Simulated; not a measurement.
# Li vacancy in Li₅SbO₅: how the atoms around it move

A Li vacancy in Li₅SbO₅, a crystal with space group C2/m: charge state +1, in a supercell of 87 atoms whose total spin moment was set to 2 μB. The atoms were relaxed with PBEsol.

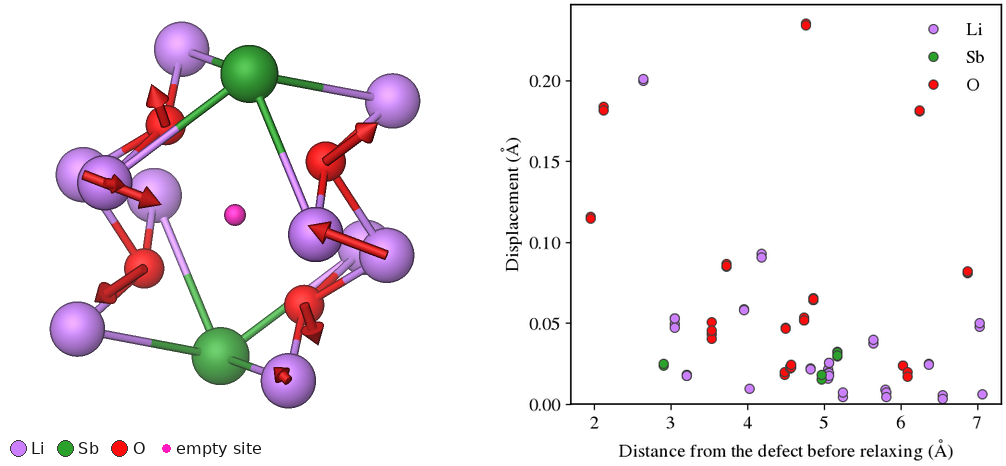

Left: the surroundings of the defect before relaxing, with arrows 7 times as long as the displacements. Right: how far each atom moves.

The nearest neighbours of the empty site are four O. Their distance from it grows from 2.04 to 2.18 Å on average. The largest displacement is 0.24 Å; beyond 4.0 Å, half the shortest distance between a defect and its periodic image, no atom moves by more than 0.24 Å.

Run time: 5.8 min on 4 threads of Arm Neoverse V1, shared host (relaxation of atoms, PBEsol, spin-polarised, Li39Sb8O40, 87 atoms, charge +1, k-mesh 1×1×1, cutoff 420 eV).
